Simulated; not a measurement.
**Run report: CH₄, geometry relaxation**

CH₄, computed with RKS PBE0-D4/def2-TZVP.

Figures and captions count atoms from 1; the log counts them from 0 in places.

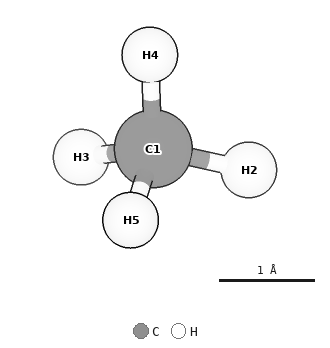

*The structure as given in the input (ball-and-stick view, seen at a tilt; atoms are numbered from 1 in the order of the input).*

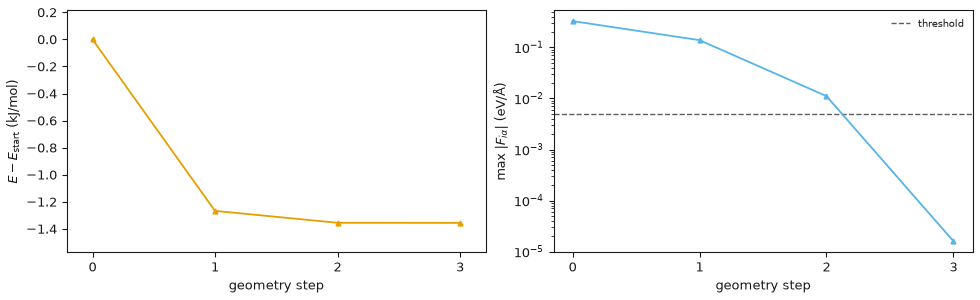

*Progress of the relaxation, step by step (the first geometry is step 0 here and step 1 in the log).*

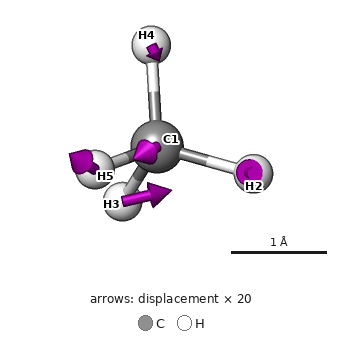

*The starting structure with the displacements as pink arrows, magnified 20 times (ball-and-stick view, seen at a tilt). The two geometries are laid on each other by the best rigid fit.*

After 3 geometry steps the energy has fallen by 1.36 kJ/mol. The largest force component goes from 0.33 to under 0.0001 eV/Å. The atom that moves furthest after the best rigid fit is H3 (0.027 Å). By element the largest moves are H 0.027 Å, C 0.020 Å. Distances before and after: C1–H3 1.095 → 1.090 Å. Among the angles that change: H2–C1–H3 112.3° → 109.5°, H2–C1–H5 107.1° → 109.5°. (Atoms are counted from 1 in the order of the input.)

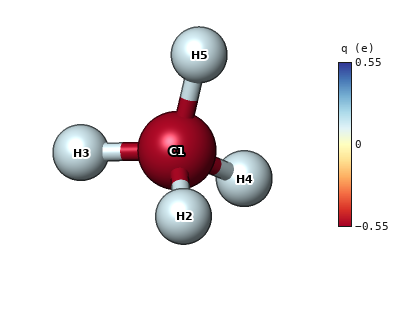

*Mulliken charges, as the colour of each atom (ball-and-stick view, seen at a tilt; atoms are numbered from 1 in the order of the input; Mulliken charges depend strongly on the basis).*

By element: C −0.53 and H +0.13 e.

The input that produced these results follows, with the program's output.

The input:
```yaml
crystal:
  periodic: [false, false, false]
  atoms:
    - {symbol: C, position_ang: [1.173171, 0.248427, -0.858521]}
    - {symbol: H, position_ang: [0.981181, 0.324686, 0.215112]}
    - {symbol: H, position_ang: [0.445931, 0.812764, -1.452148]}
    - {symbol: H, position_ang: [1.201624, -0.793004, -1.176688]}
    - {symbol: H, position_ang: [2.146488, 0.703862, -1.042667]}
basis:
  gaussian: {orbitals: def2-TZVP}
hamiltonian: {xc: pbe0, dispersion: d4}
relax: {f_tol: 0.005, max_steps: 200}
```

Command:
```bash
dft run in.yaml --threads 8 --pin off --events-out ev --progress --plain --max-ram 19148MiB
```

The program's output:
```
Functional definition: PBE0
  name "PBE0"
  cite "Adamo & Barone, J. Chem. Phys. 110, 6158 (1999) doi:10.1063/1.478522"
  cite "Perdew, Burke & Ernzerhof, Phys. Rev. Lett. 77, 3865 (1996) doi:10.1103/PhysRevLett.77.3865"
  parent pbe
  parameter a = 0.25
  parameter kappa = 0.804
  parameter beta = 0.06672455060314922
  exchange = (1 - a)*pbe_x(kappa = kappa, mu = beta*pi^2/3) + a*exact_x
  correlation = pbe_c(beta = beta)
356 factors; their error is unknown
mean field evaluation 1: about -1096.8659 eV, gradient 4.5e1 eV
mean field evaluation 2: about -1096.1961 eV, gradient 4.5e1 eV
mean field evaluation 4: about -1101.3477 eV, gradient 7.6e-2 eV
mean field evaluation 8: about -1101.3423 eV, gradient 1.3e-2 eV
mean field -1101.34232988 eV, -40.4735841065 hartree, gradient 8.1e-5 eV, S^2 0.000000; 0 other end points of the search recorded, 0 dependent functions left out
the calculation of the forces begins
reference -1101.34235036 eV, -40.4735848589 hartree; 5, 5 occupied and 50, 50 virtual orbitals, 356 factors
relax step   1: F+E_penalty+E_count = -1101.36142702 eV  Δ(F+E_penalty+E_count) = +0.000e0 eV  max|allowed force component| = 3.280e-1 eV/Å  Δτ_max = 0.0000 Å  (20 SCF iters, accepted)
these checks for a lower state are left out or cut short: starts, cluster_reference, orbital_swaps, neighbouring_geometries, increment
356 factors; their error is unknown
mean field evaluation 16: about -1101.3554 eV, gradient 2.3e-1 eV
mean field -1101.35546475 eV, -40.4740668039 hartree, gradient 2.2e-5 eV, S^2 0.000000; 0 other end points of the search recorded, 0 dependent functions left out
the calculation of the forces begins
reference -1101.35548519 eV, -40.4740675553 hartree; 5, 5 occupied and 50, 50 virtual orbitals, 356 factors
relax step   2: F+E_penalty+E_count = -1101.37455730 eV  Δ(F+E_penalty+E_count) = -1.313e-2 eV  max|allowed force component| = 1.388e-1 eV/Å  Δτ_max = 0.0211 Å  (23 SCF iters, accepted)
these checks for a lower state are left out or cut short: starts, cluster_reference, orbital_swaps, neighbouring_geometries, increment
356 factors; their error is unknown
mean field -1101.35637675 eV, -40.4741003194 hartree, gradient 2.2e-5 eV, S^2 0.000000; 0 other end points of the search recorded, 0 dependent functions left out
the calculation of the forces begins
reference -1101.35639719 eV, -40.4741010704 hartree; 5, 5 occupied and 50, 50 virtual orbitals, 356 factors
relax step   3: F+E_penalty+E_count = -1101.37546769 eV  Δ(F+E_penalty+E_count) = -9.104e-4 eV  max|allowed force component| = 1.110e-2 eV/Å  Δτ_max = 0.0061 Å  (24 SCF iters, accepted)
these checks for a lower state are left out or cut short: starts, cluster_reference, orbital_swaps, neighbouring_geometries, increment
356 factors; their error is unknown
mean field evaluation 32: about -1101.3564 eV, gradient 1.6e-3 eV
mean field -1101.35638482 eV, -40.4741006159 hartree, gradient 2.2e-5 eV, S^2 0.000000; 0 other end points of the search recorded, 0 dependent functions left out
the calculation of the forces begins
reference -1101.35640525 eV, -40.4741013668 hartree; 5, 5 occupied and 50, 50 virtual orbitals, 356 factors
relax step   4: F+E_penalty+E_count = -1101.37547501 eV  Δ(F+E_penalty+E_count) = -7.314e-6 eV  max|allowed force component| = 1.578e-5 eV/Å  Δτ_max = 0.0003 Å  (24 SCF iters, accepted)
356 factors; their error is unknown
mean field -1101.35638482 eV, -40.4741006159 hartree, gradient 2.2e-5 eV, S^2 0.000000; 1 other end points of the search recorded, 0 dependent functions left out
the calculation of the forces begins
reference -1101.35640525 eV, -40.4741013668 hartree; 5, 5 occupied and 50, 50 virtual orbitals, 356 factors
Total energy: -1101.37549544 eV, -40.4748029182 hartree
Atom 0 at     1.189679     0.259347    -0.862982 Å, force     0.000014    -0.000007    -0.000004 eV/Å
Atom 1 at     0.959357     0.322149     0.200201 Å, force    -0.000007    -0.000002     0.000010 eV/Å
Atom 2 at     0.433548     0.800597    -1.431020 Å, force    -0.000016     0.000005    -0.000006 eV/Å
Atom 3 at     1.197206    -0.785580    -1.171892 Å, force     0.000001     0.000008     0.000002 eV/Å
Atom 4 at     2.168606     0.700222    -1.049219 Å, force     0.000007    -0.000004    -0.000002 eV/Å
Dipole moment:    -0.000000     0.000001     0.000000 e Å
```

Trajectory as extended XYZ (Å, eV, eV/Å), 4 frames, from step=1 to step=4:
```
5
Properties=species:S:1:pos:R:3:forces:R:3 step=1 energy=-1101.36143
C     1.1732    0.2484   -0.8585    0.2435   0.3280  -0.0804
H     0.9812    0.3247    0.2151   -0.2168  -0.0556  -0.1913
H     0.4459    0.8128   -1.4521   -0.0618  -0.2009   0.2654
H     1.2016   -0.7930   -1.1767   -0.0747   0.0115   0.0447
H     2.1465    0.7039   -1.0427    0.1098  -0.0830  -0.0385
5
Properties=species:S:1:pos:R:3:forces:R:3 step=2 energy=-1101.37456
C     1.1854    0.2560   -0.8617    0.1069   0.1388  -0.0343
H     0.9641    0.3231    0.2040   -0.0497  -0.0183  -0.0465
H     0.4360    0.8035   -1.4360   -0.0039  -0.0561   0.0690
H     1.1983   -0.7873   -1.1733   -0.0198  -0.0179   0.0087
H     2.1646    0.7014   -1.0480   -0.0334  -0.0465   0.0031
5
Properties=species:S:1:pos:R:3:forces:R:3 step=3 energy=-1101.37547
C     1.1896    0.2593   -0.8630    0.0006   0.0008  -0.0002
H     0.9593    0.3222    0.2005    0.0019  -0.0008  -0.0111
H     0.4334    0.8008   -1.4312    0.0075  -0.0058   0.0062
H     1.1972   -0.7859   -1.1720   -0.0002   0.0106   0.0032
H     2.1689    0.7004   -1.0493   -0.0098  -0.0047   0.0018
5
Properties=species:S:1:pos:R:3:forces:R:3 step=4 energy=-1101.37548
C     1.1897    0.2593   -0.8630    0.0000   0.0000   0.0000
H     0.9594    0.3221    0.2002    0.0000   0.0000   0.0000
H     0.4335    0.8006   -1.4310    0.0000   0.0000   0.0000
H     1.1972   -0.7856   -1.1719    0.0000   0.0000   0.0000
H     2.1686    0.7002   -1.0492    0.0000   0.0000   0.0000
```

Results in brief:

| quantity | value |
| --- | --- |
| outcome | converged |
| total energy | −1101.3755 eV |
| mean-field energy | −1101.3564 eV |
| dispersion energy | −0.0191 eV |
| SCF solution under orbital rotations | stable |
| largest force (length of the vector) at the end | under 0.001 eV/Å |
| dipole moment | 0.00 D |
| hardware | 8 threads of Arm Neoverse V2, 23 GiB of memory available, shared host |
| wall time | 0.6 s (CPU time 2.6 s) |
| peak memory | 0.54 GiB |
